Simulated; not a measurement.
# Polymorphs of CdS told apart by optics

Method, alike for all: unnamed code, PBE, independent particles, without spin-orbit coupling, line width 0.1 eV (Gaussian).

Structure 1:

It takes space group P6_3mc (No. 186, hexagonal). Conventional cell: a = 4.150 Å, b = 4.150 Å, c = 6.737 Å, α = 90.00°, β = 90.00°, γ = 120.00°. Cd on site b is surrounded by 4 S at 2.53 to 2.54 Å. S on site b is surrounded by 4 Cd at 2.53 to 2.54 Å.

Structure 2:

The structure is cubic, space group F-43m (No. 216). Conventional cell: a = 5.833 Å, b = 5.833 Å, c = 5.833 Å, α = 90.00°, β = 90.00°, γ = 90.00°. Cd on site a is surrounded by 4 S at 2.53 Å. S on site c is surrounded by 4 Cd at 2.53 Å.

Spectrum A:

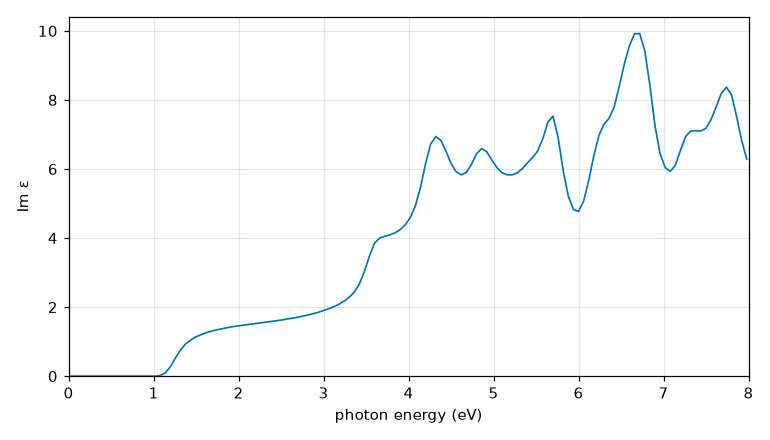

Spectrum B:

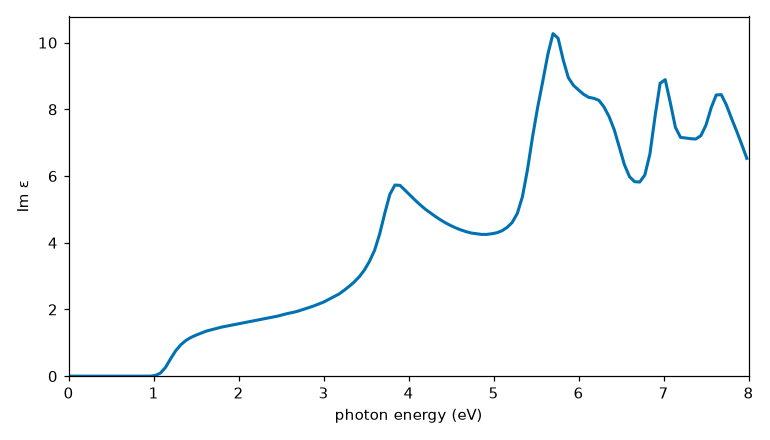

Problem. Match each spectrum to its structure.

Solution. A is structure 1 (P6_3mc, 25.1 Å³ an atom): least direct gap 1.20 eV, ε∞ = 6.37 along the first axis, strongest peak along the first axis at 6.69 eV. B is structure 2 (F-43m, 24.8 Å³ an atom): least direct gap 1.15 eV, ε∞ = 6.51 along the first axis, strongest peak along the first axis at 5.72 eV.

Measured cost of this study's runs, whether or not they are used above (PBE, CdS, cutoff 420 eV), on shared hosts:

| run | atoms | k-mesh | dense mesh | hardware | wall time |
| --- | --- | --- | --- | --- | --- |
| SCF and bands | 4 | 7×7×4 | – | 4 threads of Arm Neoverse V2 | 3.3 s |
| SCF and optical response | 4 | 7×7×4 | 6×6×4 | 4 threads of Arm Neoverse V2 | 42 s |
| SCF and bands | 2 | 7×7×7 | – | 4 threads of AMD EPYC (Zen 3) | 2.8 s |
| SCF and optical response | 2 | 7×7×7 | 8×8×8 | 4 threads of AMD EPYC (Zen 3) | 18 s |
